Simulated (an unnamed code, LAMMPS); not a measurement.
**What do other settings change for glassy CaAl2Si2O8 (130 atoms)?**

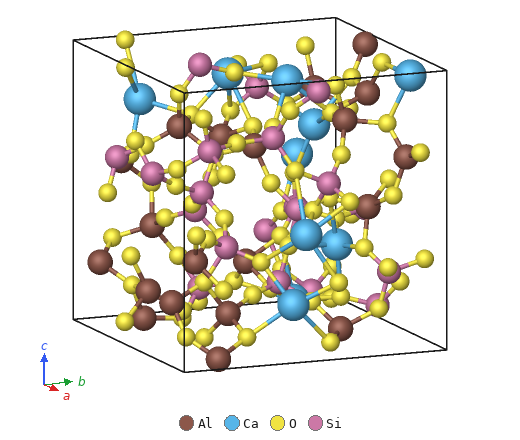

The cell (aluminium brown, calcium blue, oxygen yellow, silicon pink). Some periodic images of atoms are drawn too.

Density of this cell: 2.71 g/cm³. The cell holds 130 atoms: 20 Al, 10 Ca, 80 O and 20 Si. Its edges and angles: a = 11.949 Å, b = 11.949 Å, c = 11.949 Å, α = 90.0°, β = 90.0°, γ = 90.0°. 130 atoms (20 Al, 10 Ca, 80 O, 20 Si) placed at random at 2.71 g/cm³, melted at 4500 K for 20 ps at fixed volume with the Morse and Coulomb pair potential with partial charges (Pedone, Malavasi, Menziani, Cormack and Segre, J. Phys. Chem. B 110, 11780 (2006)). Quenched from 4500 K to 300 K at 10 K/ps and fixed volume, held 5 ps.

Geometry: as built.

Reference run: Kohn-Sham DFT, PBE, PAW (set soft_2), plane waves (unnamed code), cutoff 420 eV, Γ point, fixed occupations.

```
r.m.s. force component                           : 1.223 eV/Å
pressure                                         : 5.075 GPa
gap (highest filled to lowest empty level) : 3.104 eV
SCF cycles                                       : 9
time                                             : 24 s on 8 threads of Arm Neoverse V2, shared host
```

Variants, in no order:
A. norm-conserving potentials (1240 eV)
B. basis.xc_grid = 4 and hamiltonian.dispersion = "d3bj"
C. k-mesh 2×2×2
D. cutoff 250 eV
E. support functions high

**Question.** Rank the variants by how far their forces lie from the reference's, least first.

E, C, B, A, D.

| variant | Δ force, r.m.s. (meV/Å) | share of r.m.s. force (%) |
| --- | --- | --- |
| E. support functions high | 0.59 | 0.0483 |
| C. k-mesh 2×2×2 | 1.43 | 0.117 |
| B. basis.xc_grid = 4 and hamiltonian.dispersion = "d3bj" | 6.05 | 0.495 |
| A. norm-conserving potentials (1240 eV) | 14.0 | 1.15 |
| D. cutoff 250 eV | 123 | 10.1 |

[Logs are printed without paths, hosts, clocks, repeated set-up lines and the standing remarks that a program may print on its own settings, such as how far it seeks lower states.]

[Hosts, paths, dates, database ids (printed as entryN), source tags and the programs' standing remarks are cut or masked in the printed files.]
